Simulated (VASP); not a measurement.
# MnCuO2 (Crednerite): magnetic orders, part 3 of 4

Wanted: the lowest of several collinear orders of MnCuO2 (Crednerite). The start is a cell from a database of measured crystal structures.

VASP 6.6.1, plane waves and PAW; the level of theory is named at each step.

Still holding for the runs below: The magnetic state follows from one typed start and may not be the lowest.

So far. Step 3 (Magnetic order, start order fm, signs ++++): The largest moment at the end is 3.69 μB, and the moments of the cell sum to 8.00 μB.

The database entry behind the starting cell differs from later determinations by our own check (a about 1 % short, old inner coordinates), so it need not match the best structure at ambient conditions.

### Step 4. Magnetic order, start order ferri 1, signs ++--

This step: LDA, DFT+U (Cu d 6 eV, Mn d 2 eV), spin-polarised, from moments of both signs; plane waves and PAW (Cu, Mn, O) (VASP 6.6.1).

Input file INCAR:

```
SYSTEM = MnCuO2
PREC = Accurate
ENCUT = 480
EDIFF = 1E-06
NELM = 150
ISMEAR = 0
SIGMA = 0.05
LREAL = .FALSE.
ALGO = Normal
GGA = CA
NBANDS = 44
ISPIN = 2
MAGMOM = 0.6 0.6 -4 -4 0 0 0 0
LDAU = .TRUE.
LDAUTYPE = 2
LDAUL = 2 2 -1
LDAUU = 6 2 0
LDAUJ = 0 0 0
LDAUPRINT = 1
LASPH = .TRUE.
LMAXMIX = 4
LORBIT = 11
LWAVE = .FALSE.
LCHARG = .TRUE.
KPAR = 2
AMIX = 0.2
BMIX = 1E-04
AMIX_MAG = 0.8
BMIX_MAG = 1E-04
```

Input file POSCAR:

```
MnCuO2
1.0
    2.7174761298     -1.4276487523     -0.0161108831
    5.4349032999      2.8551777669     -0.0321518612
   -1.4946150371      0.0000824434      5.6255230177
Cu Mn O
2 2 4
Direct
    0.5000000000      0.2500000000      0.5000000000
    0.5000000000      0.7500000000      0.5000000000
    0.0000000000      0.0000000000      0.0000000000
    0.0000000000      0.5000000000      0.0000000000
    0.5891708122      0.2945953265      0.8180175100
    0.5891708122      0.7945953265      0.8180175100
    0.4108291878      0.2054046735      0.1819824900
    0.4108291878      0.7054046735      0.1819824900
```

Input file KPOINTS:

```
Automatic mesh
0
Gamma
7 4 3
0 0 0
```

Potentials, in the order of the species: Cu, Mn and O (LDA family, release 64).

Launch:

```
$ mpirun -np 2 vasp_std
```

Log:

```text
[... set-up lines as in an earlier step ...]
 entering main loop
       N       E                     dE             d eps       ncg     rms          rms(c)
DAV:   1     0.713296595407E+03    0.71330E+03   -0.24636E+04  7856   0.182E+03
DAV:   2     0.889201899096E+02   -0.62438E+03   -0.57815E+03  7628   0.447E+02
DAV:   3    -0.536038805579E+02   -0.14252E+03   -0.13052E+03  9596   0.231E+02
DAV:   4    -0.655373014483E+02   -0.11933E+02   -0.11754E+02 11504   0.764E+01
DAV:   5    -0.657352550570E+02   -0.19795E+00   -0.19761E+00 11304   0.121E+01    0.335E+01
DAV:   6    -0.560458323945E+02    0.96894E+01   -0.20223E+01 12936   0.612E+01    0.274E+01
DAV:   7    -0.556695589803E+02    0.37627E+00   -0.45876E+00 12908   0.264E+01    0.212E+01
DAV:   8    -0.555610995579E+02    0.10846E+00   -0.36684E-01 12300   0.963E+00    0.136E+01
DAV:   9    -0.554916490752E+02    0.69450E-01   -0.14532E-01 13884   0.108E+01    0.342E+00
DAV:  10    -0.554688086490E+02    0.22840E-01   -0.65767E-02 11532   0.641E+00    0.405E-01
DAV:  11    -0.554683439211E+02    0.46473E-03   -0.20320E-02 12360   0.184E+00    0.310E-01
DAV:  12    -0.554683511690E+02   -0.72479E-05   -0.25815E-03 11168   0.489E-01    0.172E-01
DAV:  13    -0.554682437181E+02    0.10745E-03   -0.46914E-04 12372   0.246E-01    0.108E-01
DAV:  14    -0.554682528591E+02   -0.91410E-05   -0.14893E-04 12164   0.128E-01    0.531E-02
DAV:  15    -0.554682496997E+02    0.31594E-05   -0.59972E-05 13712   0.101E-01    0.388E-02
DAV:  16    -0.554682481185E+02    0.15813E-05   -0.13477E-05 11232   0.586E-02    0.132E-02
DAV:  17    -0.554682477061E+02    0.41235E-06   -0.10180E-06  5964   0.226E-02
   1 F= -.55468248E+02 E0= -.55468244E+02  d E =-.743173E-05  mag=    -8.0000
```

Wall time 3.3 min (2 MPI ranks of Intel Xeon Platinum 8259CL at 2.50GHz (Skylake/Cascade Lake), shared host); peak memory 0.66 GiB.

From OUTCAR (step 4):

```text
The static configuration has the point symmetry S_2 .

 Found     43 irreducible k-points:

   NELECT =      60.0000    total number of electrons

atom =   1  type =  1  l = 2

 onsite density matrix

spin component  1

spin component  2

 occupancies and eigenvectors

  o =  0.8758  v = -0.0000  0.0001  1.0000  0.0033  0.0042  0.0000  0.0000  0.0000  0.0000  0.0000      0.0000  0.0000  0.0000  0.0000  0.0000  0.0000  0.0000  0.0000  0.0000  0.0000
  o =  0.8874  v =  0.0000  0.0000  0.0000  0.0000  0.0000  0.0001 -0.0001  0.9996 -0.0145  0.0245      0.0000  0.0000  0.0000  0.0000  0.0000  0.0000  0.0000  0.0000  0.0000  0.0000
  o =  0.9537  v = -0.0014 -0.0000  0.0040  0.0597 -0.9982  0.0000  0.0000  0.0000  0.0000  0.0000      0.0000  0.0000  0.0000  0.0000  0.0000  0.0000  0.0000  0.0000  0.0000  0.0000
  o =  0.9538  v =  0.0000  0.0000  0.0000  0.0000  0.0000  0.0016  0.0004 -0.0248 -0.0199  0.9995      0.0000  0.0000  0.0000  0.0000  0.0000  0.0000  0.0000  0.0000  0.0000  0.0000
  o =  0.9542  v =  0.9999  0.0115  0.0000  0.0000 -0.0014  0.0000  0.0000  0.0000  0.0000  0.0000      0.0000  0.0000  0.0000  0.0000  0.0000  0.0000  0.0000  0.0000  0.0000  0.0000
  o =  0.9543  v =  0.0000  0.0000  0.0000  0.0000  0.0000  0.9825  0.1862 -0.0000  0.0001 -0.0016      0.0000  0.0000  0.0000  0.0000  0.0000  0.0000  0.0000  0.0000  0.0000  0.0000
  o =  0.9619  v =  0.0000  0.0000  0.0000  0.0000  0.0000  0.1862 -0.9825 -0.0001 -0.0008  0.0001      0.0000  0.0000  0.0000  0.0000  0.0000  0.0000  0.0000  0.0000  0.0000  0.0000
  o =  0.9684  v = -0.0001  0.0002  0.0036 -0.9982 -0.0597  0.0000  0.0000  0.0000  0.0000  0.0000      0.0000  0.0000  0.0000  0.0000  0.0000  0.0000  0.0000  0.0000  0.0000  0.0000
  o =  0.9693  v =  0.0115 -0.9999  0.0001 -0.0002  0.0000  0.0000  0.0000  0.0000  0.0000  0.0000      0.0000  0.0000  0.0000  0.0000  0.0000  0.0000  0.0000  0.0000  0.0000  0.0000
  o =  0.9714  v =  0.0000  0.0000  0.0000  0.0000  0.0000 -0.0001  0.0007 -0.0140 -0.9997 -0.0202      0.0000  0.0000  0.0000  0.0000  0.0000  0.0000  0.0000  0.0000  0.0000  0.0000

atom =   2  type =  1  l = 2

 onsite density matrix

spin component  1

spin component  2

 occupancies and eigenvectors

atom =   3  type =  2  l = 2

 onsite density matrix

spin component  1

  0.1388 -0.1035 -0.0000 -0.0000 -0.0000
 -0.1035  0.2165 -0.0000 -0.0000  0.0000
 -0.0000 -0.0000  0.0582 -0.0089  0.0050
 -0.0000 -0.0000 -0.0089  0.1193  0.0409
 -0.0000  0.0000  0.0050  0.0409  0.1188

spin component  2

 occupancies and eigenvectors

  o =  0.0541  v = -0.0005 -0.0004 -0.9249 -0.2848  0.2518  0.0000  0.0000  0.0000  0.0000  0.0000      0.0000  0.0000  0.0000  0.0000  0.0000  0.0000  0.0000  0.0000  0.0000  0.0000
  o =  0.0671  v =  0.8221  0.5693 -0.0008  0.0002 -0.0001  0.0000  0.0000  0.0000  0.0000  0.0000      0.0000  0.0000  0.0000  0.0000  0.0000  0.0000  0.0000  0.0000  0.0000  0.0000
  o =  0.0822  v =  0.0004  0.0003  0.3791 -0.6422  0.6662  0.0000  0.0000  0.0000  0.0000  0.0000      0.0000  0.0000  0.0000  0.0000  0.0000  0.0000  0.0000  0.0000  0.0000  0.0000
  o =  0.1600  v = -0.0000 -0.0001 -0.0280  0.7117  0.7019  0.0000  0.0000  0.0000  0.0000  0.0000      0.0000  0.0000  0.0000  0.0000  0.0000  0.0000  0.0000  0.0000  0.0000  0.0000
  o =  0.2882  v = -0.5693  0.8221  0.0000  0.0000  0.0001  0.0000  0.0000  0.0000  0.0000  0.0000      0.0000  0.0000  0.0000  0.0000  0.0000  0.0000  0.0000  0.0000  0.0000  0.0000
  o =  0.4755  v =  0.0000  0.0000  0.0000  0.0000  0.0000  0.5522 -0.8337  0.0001 -0.0002 -0.0001      0.0000  0.0000  0.0000  0.0000  0.0000  0.0000  0.0000  0.0000  0.0000  0.0000
  o =  0.9425  v =  0.0000  0.0000  0.0000  0.0000  0.0000  0.0140  0.0093  0.8087  0.5169 -0.2804      0.0000  0.0000  0.0000  0.0000  0.0000  0.0000  0.0000  0.0000  0.0000  0.0000
  o =  0.9433  v =  0.0000  0.0000  0.0000  0.0000  0.0000  0.8336  0.5522 -0.0143 -0.0075  0.0049      0.0000  0.0000  0.0000  0.0000  0.0000  0.0000  0.0000  0.0000  0.0000  0.0000
  o =  0.9531  v =  0.0000  0.0000  0.0000  0.0000  0.0000 -0.0008 -0.0006 -0.5717  0.5792 -0.5811      0.0000  0.0000  0.0000  0.0000  0.0000  0.0000  0.0000  0.0000  0.0000  0.0000
  o =  0.9677  v =  0.0000  0.0000  0.0000  0.0000  0.0000  0.0007  0.0007  0.1379 -0.6303 -0.7640      0.0000  0.0000  0.0000  0.0000  0.0000  0.0000  0.0000  0.0000  0.0000  0.0000

atom =   4  type =  2  l = 2

 onsite density matrix

spin component  1

spin component  2

 occupancies and eigenvectors

 E-fermi :   5.0365

 spin component 1
 k-point     1 :       0.0000    0.0000    0.0000
  band No.  band energies     occupation
    ...
     22       1.8029      1.00000
     23       1.9852      1.00000
     24       1.9950      1.00000
     25       2.3455      1.00000
     26       3.5945      1.00000
     27       5.4404      0.00000
     28       5.5041      0.00000
     29       6.1125      0.00000
     30       6.3534      0.00000
     31       6.7172      0.00000
    ...

 k-point     2 :       0.1429    0.0000    0.0000
  band No.  band energies     occupation
    ...
     22       1.8205      1.00000
     23       1.9428      1.00000
     24       2.0210      1.00000
     25       2.1358      1.00000
     26       3.3144      1.00000
     27       5.7484      0.00000
     28       5.8527      0.00000
     29       6.1543      0.00000
     30       6.4927      0.00000
     31       6.6163      0.00000
    ...

 k-point     3 :       0.2857    0.0000    0.0000
  band No.  band energies     occupation
    ...
     22       1.9086      1.00000
     23       1.9214      1.00000
     24       2.0703      1.00000
     25       2.2147      1.00000
     26       3.0715      1.00000
     27       5.9281      0.00000
     28       6.2460      0.00000
     29       6.4087      0.00000
     30       6.5106      0.00000
     31       6.7398      0.00000
    ...

 k-point     4 :       0.4286    0.0000    0.0000
  band No.  band energies     occupation
    ...
     22       1.6988      1.00000
     23       1.9958      1.00000
     24       2.3142      1.00000
     25       3.0214      1.00000
     26       3.2926      1.00000
     27       5.5842      0.00000
     28       5.8900      0.00000
     29       6.7245      0.00000
     30       6.7938      0.00000
     31       6.8102      0.00000
    ...

  Total        0.1800398      0.1346576     -0.0480470     -0.0002416      0.0004391     -0.0809904
  in kB        3.3095123      2.4752909     -0.8832048     -0.0044409      0.0080713     -1.4887752
  external PRESSURE =       1.6338661 kB  Pullay stress =       0.0000000 kB

 POSITION                                       TOTAL-FORCE (eV/Angst)
 -----------------------------------------------------------------------------------
      1.97016      0.00001      2.79667         0.000000      0.000000      0.000000
      4.68761      1.42760      2.78059         0.000000      0.000000      0.000000
      0.00000      0.00000      0.00000         0.000000      0.000000      0.000000
      2.71745      1.42759     -0.01608         0.000000      0.000000      0.000000
      1.97953      0.00006      4.58281         0.077810     -0.000157     -0.045402
      4.69699      1.42765      4.56674         0.077810     -0.000157     -0.045402
      1.96078     -0.00004      1.01052        -0.077810      0.000157      0.045402
      4.67823      1.42755      0.99445        -0.077810      0.000157      0.045402
 -----------------------------------------------------------------------------------
    total drift:                                0.000000     -0.000000     -0.000000

  FREE ENERGIE OF THE ION-ELECTRON SYSTEM (eV)
  ---------------------------------------------------
  free  energy   TOTEN  =       -55.4682477061 eV

  energy  without entropy=      -55.4682402744  energy(sigma->0) =      -55.46824399

 magnetization (x)
# of ion       s       p       d       tot
------------------------------------------
    1       -0.017  -0.011  -0.007  -0.035
    2       -0.017  -0.011  -0.007  -0.035
    3       -0.033  -0.026  -3.626  -3.685
    4       -0.033  -0.026  -3.626  -3.685
    5       -0.008  -0.050   0.000  -0.058
    6       -0.008  -0.050   0.000  -0.058
    7       -0.008  -0.050   0.000  -0.058
    8       -0.008  -0.050   0.000  -0.058
--------------------------------------------------
tot         -0.132  -0.276  -7.266  -7.674

[... 12 parts as in an earlier step ...]

[... 9 further parts left out ...]
```

This step gave:

```yaml
moment_of_the_cell_from_the_last_line_of_the_log: -8 μB
gap_on_the_k_mesh: 0.2052 eV
```

Spin moment in the PAW sphere by atom:

```
atom  spin moment in the PAW sphere (μB)
 Cu1                               -0.04
 Cu2                               -0.04
 Mn3                               -3.69
 Mn4                               -3.69
  O5                               -0.06
  O6                               -0.06
  O7                               -0.06
  O8                               -0.06
```

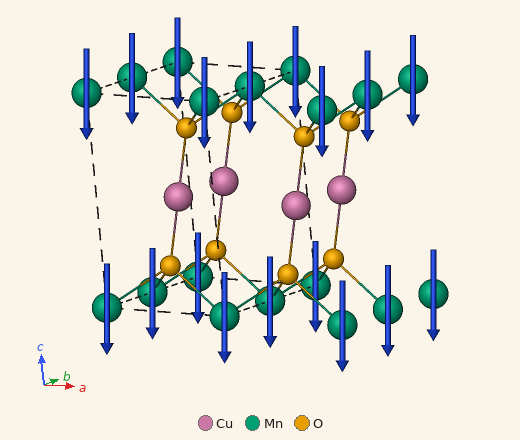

Spin moment in the PAW sphere as arrows, the longest 3.69 μB. Up and down stand for the sign. Arrows give size and sign along the axis of quantisation, drawn up and down the page. Bonds to atoms that aren't drawn are left out. 2×1×1 cells are drawn. Some periodic images of atoms are drawn too.

Force by atom:

```
atom  x (eV/Å)  y (eV/Å)  z (eV/Å)    size
 Cu1    0.0000    0.0000    0.0000  0.0000
 Cu2    0.0000    0.0000    0.0000  0.0000
 Mn3    0.0000    0.0000    0.0000  0.0000
 Mn4    0.0000    0.0000    0.0000  0.0000
  O5    0.0778   -0.0002   -0.0454  0.0901
  O6    0.0778   -0.0002   -0.0454  0.0901
  O7   -0.0778    0.0002    0.0454  0.0901
  O8   -0.0778    0.0002    0.0454  0.0901
```

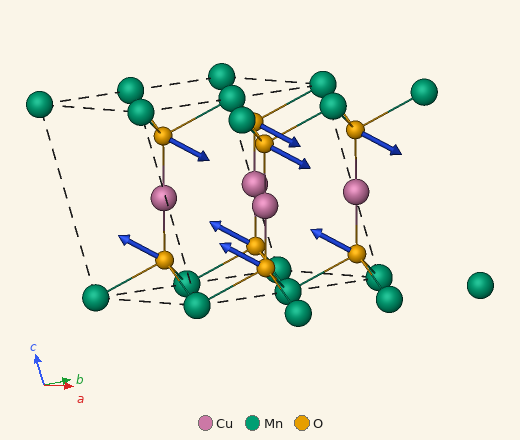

Force as arrows, the longest 0.0901 eV/Å. Bonds to atoms that aren't drawn are left out. 2×1×1 cells are drawn. Some periodic images of atoms are drawn too.

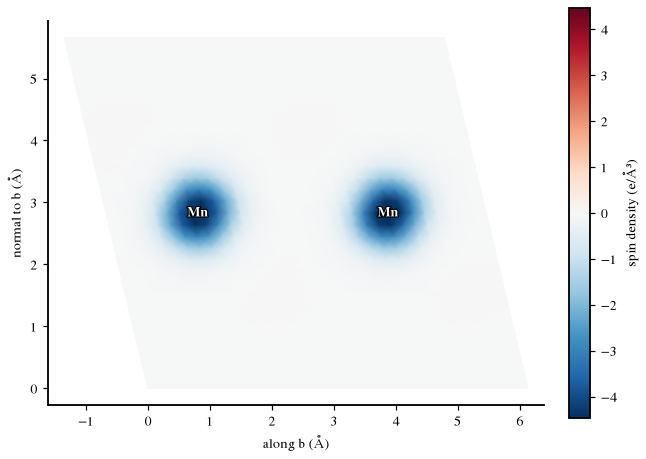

Spin density in the bc plane at fractional x = 0.000, with atoms of Mn within 0.2 Å of it. The map starts off the cell's origin, so that atoms lie inside it.

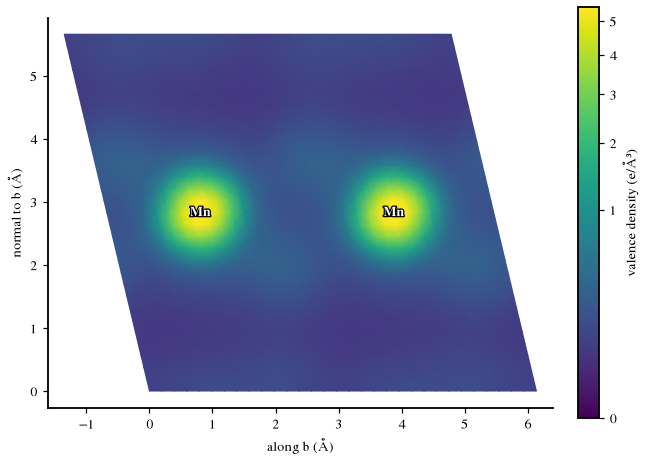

Valence density in the bc plane at fractional x = 0.000, with atoms of Mn within 0.2 Å of it. It is the smooth field of the valence electrons, not physical close to the nuclei. The map starts off the cell's origin, so that atoms lie inside it. The colour scale is stretched toward low values.

The largest moment at the end is 3.69 μB, and the moments of the cell sum to -8.00 μB.

### Step 5. Magnetic order, start order AFM 2, signs +-+-

INCAR, as its differences from that of step 4:

```diff
@@ -12,3 +12,3 @@
 ISPIN = 2
-MAGMOM = 0.6 0.6 -4 -4 0 0 0 0
+MAGMOM = 0.6 -0.6 4 -4 0 0 0 0
 LDAU = .TRUE.
@@ -23,3 +23,3 @@
 LWAVE = .FALSE.
-LCHARG = .TRUE.
+LCHARG = .FALSE.
 KPAR = 2
```

POSCAR is that of step 4.

KPOINTS is that of step 4.

Launch:

```
$ mpirun -np 2 vasp_std
```

Log:

```text
[... set-up lines as in an earlier step ...]
 entering main loop
       N       E                     dE             d eps       ncg     rms          rms(c)
DAV:   1     0.711440177532E+03    0.71144E+03   -0.24783E+04  7872   0.183E+03
DAV:   2     0.892743017114E+02   -0.62217E+03   -0.57655E+03  7628   0.447E+02
DAV:   3    -0.536465308572E+02   -0.14292E+03   -0.13157E+03  9532   0.232E+02
DAV:   4    -0.658294527556E+02   -0.12183E+02   -0.11996E+02 11648   0.781E+01
[...]
DAV:  15    -0.556213721430E+02    0.60623E-05   -0.56459E-05 13008   0.119E-01    0.161E-02
DAV:  16    -0.556213733304E+02   -0.11874E-05   -0.50423E-06  9816   0.342E-02    0.664E-03
DAV:  17    -0.556213730926E+02    0.23783E-06   -0.14851E-06  5728   0.293E-02
   1 F= -.55621373E+02 E0= -.55621373E+02  d E =-.310470E-12  mag=     0.0000
```

Wall time 3.2 min (2 MPI ranks); peak memory 0.65 GiB; 5.7 min of CPU time.

Parts of OUTCAR (step 5):

```text
  Total       -0.3675318     -1.1945152     -0.4514439     -0.4149281      0.4214348      0.2165897
  in kB       -6.7560125    -21.9577173     -8.2984937     -7.6272569      7.7468632      3.9813775
  external PRESSURE =     -12.3374078 kB  Pullay stress =       0.0000000 kB

 POSITION                                       TOTAL-FORCE (eV/Angst)
 -----------------------------------------------------------------------------------
      1.97016      0.00001      2.79667         0.000006     -0.000001     -0.000003
      4.68761      1.42760      2.78059         0.000006     -0.000001     -0.000003
      0.00000      0.00000      0.00000         0.000002     -0.000010     -0.000007
      2.71745      1.42759     -0.01608         0.000002     -0.000010     -0.000007
      1.97953      0.00006      4.58281        -0.004630     -0.100249      0.063035
      4.69699      1.42765      4.56674        -0.004630     -0.100249      0.063035
      1.96078     -0.00004      1.01052         0.004622      0.100260     -0.063025
      4.67823      1.42755      0.99445         0.004622      0.100260     -0.063025
 -----------------------------------------------------------------------------------
    total drift:                               -0.000019     -0.000019      0.000012

  FREE ENERGIE OF THE ION-ELECTRON SYSTEM (eV)
  ---------------------------------------------------
  free  energy   TOTEN  =       -55.6213730926 eV

  energy  without entropy=      -55.6213730926  energy(sigma->0) =      -55.62137309

 magnetization (x)
# of ion       s       p       d       tot
------------------------------------------
    1        0.000   0.000  -0.000  -0.000
    2       -0.000  -0.000   0.000   0.000
    3        0.021   0.021   3.555   3.597
    4       -0.021  -0.021  -3.555  -3.597
    5       -0.007  -0.035   0.000  -0.042
    6        0.007   0.035   0.000   0.042
    7        0.007   0.035   0.000   0.042
    8       -0.007  -0.035   0.000  -0.042
--------------------------------------------------
tot          0.000   0.000   0.000   0.000

[... 2 parts as in an earlier step ...]

[... 1 further part left out ...]
[key lines of the parts left out:]
E-fermi :   4.5905
```

The largest moment at the end is 3.60 μB, and the moments of the cell sum to 0.00 μB.

### Step 6. Magnetic order, start order ferri 3, signs +-++

INCAR, as its differences from that of step 5:

```diff
@@ -12,3 +12,3 @@
 ISPIN = 2
-MAGMOM = 0.6 -0.6 4 -4 0 0 0 0
+MAGMOM = 0.6 -0.6 4 4 0 0 0 0
 LDAU = .TRUE.
```

POSCAR is that of step 5.

KPOINTS is that of step 5.

Launch:

```
$ mpirun -np 2 vasp_std
```

Log:

```text
[... set-up lines as in an earlier step ...]
 entering main loop
       N       E                     dE             d eps       ncg     rms          rms(c)
DAV:   1     0.712642599423E+03    0.71264E+03   -0.24926E+04  7872   0.184E+03
DAV:   2     0.892909989635E+02   -0.62335E+03   -0.57723E+03  7624   0.448E+02
DAV:   3    -0.536029821016E+02   -0.14289E+03   -0.13134E+03  9592   0.232E+02
DAV:   4    -0.655856364431E+02   -0.11983E+02   -0.11819E+02 11544   0.768E+01
[...]
DAV:  15    -0.554682522507E+02   -0.39463E-05   -0.63724E-05 14000   0.129E-01    0.518E-02
DAV:  16    -0.554682482565E+02    0.39942E-05   -0.13225E-05 11540   0.821E-02    0.204E-02
DAV:  17    -0.554682475481E+02    0.70840E-06   -0.32303E-06  8128   0.263E-02
   1 F= -.55468248E+02 E0= -.55468244E+02  d E =-.744537E-05  mag=     8.0000
```

Run time: 3.3 min. Hardware: 2 MPI ranks; peak memory 0.66 GiB.

Parts of OUTCAR (step 6):

```text
  Total        0.1874659      0.1422304     -0.0365054     -0.0002211      0.0004327     -0.0810276
  in kB        3.4460199      2.6144956     -0.6710472     -0.0040648      0.0079533     -1.4894579
  external PRESSURE =       1.7964894 kB  Pullay stress =       0.0000000 kB

 POSITION                                       TOTAL-FORCE (eV/Angst)
 -----------------------------------------------------------------------------------
      1.97016      0.00001      2.79667        -0.000000      0.000000      0.000000
      4.68761      1.42760      2.78059        -0.000000      0.000000      0.000000
      0.00000      0.00000      0.00000        -0.000002     -0.000071     -0.000001
      2.71745      1.42759     -0.01608         0.000002      0.000071      0.000001
      1.97953      0.00006      4.58281         0.077952     -0.000125     -0.046086
      4.69699      1.42765      4.56674         0.077798     -0.000189     -0.046012
      1.96078     -0.00004      1.01052        -0.077952      0.000125      0.046086
      4.67823      1.42755      0.99445        -0.077798      0.000189      0.046012
 -----------------------------------------------------------------------------------
    total drift:                                0.000000     -0.000000     -0.000000

  FREE ENERGIE OF THE ION-ELECTRON SYSTEM (eV)
  ---------------------------------------------------
  free  energy   TOTEN  =       -55.4682475481 eV

  energy  without entropy=      -55.4682401027  energy(sigma->0) =      -55.46824383

[... 3 parts as in an earlier step ...]

[... 1 further part left out ...]
[key lines of the parts left out:]
E-fermi :   5.0366
```

Spin moment in the PAW sphere by atom:

```
atom  spin moment in the PAW sphere (μB)
 Cu1                                0.04
 Cu2                                0.04
 Mn3                                3.69
 Mn4                                3.69
  O5                                0.06
  O6                                0.06
  O7                                0.06
  O8                                0.06
```

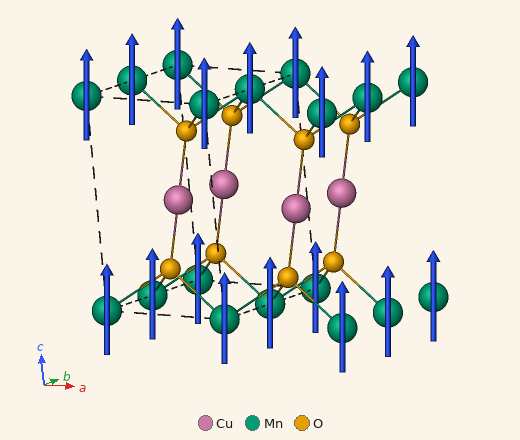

Spin moment in the PAW sphere as arrows, the longest 3.69 μB. Up and down stand for the sign. Arrows give size and sign along the axis of quantisation, drawn up and down the page. Bonds to atoms that aren't drawn are left out. 2×1×1 cells are drawn. Some periodic images of atoms are drawn too.

The largest moment at the end is 3.69 μB, and the moments of the cell sum to 8.00 μB.

(Continued in part 4 of 4.)

[Lines on the potential files, build, host, timing and source positions are cut from VASP's logs without a mark.]

[Logs are printed without paths, hosts, clocks, repeated set-up lines and the standing remarks that a program may print on its own settings, such as how far it seeks lower states.]

[Hosts, paths, dates, database ids (printed as entryN), source tags and the programs' standing remarks are cut or masked in the printed files.]

[Runs that stopped without an error message from VASP are left out.]

[In band tables of VASP the shares of atoms and orbitals are scaled to a sum of 1 inside the atoms' spheres.]
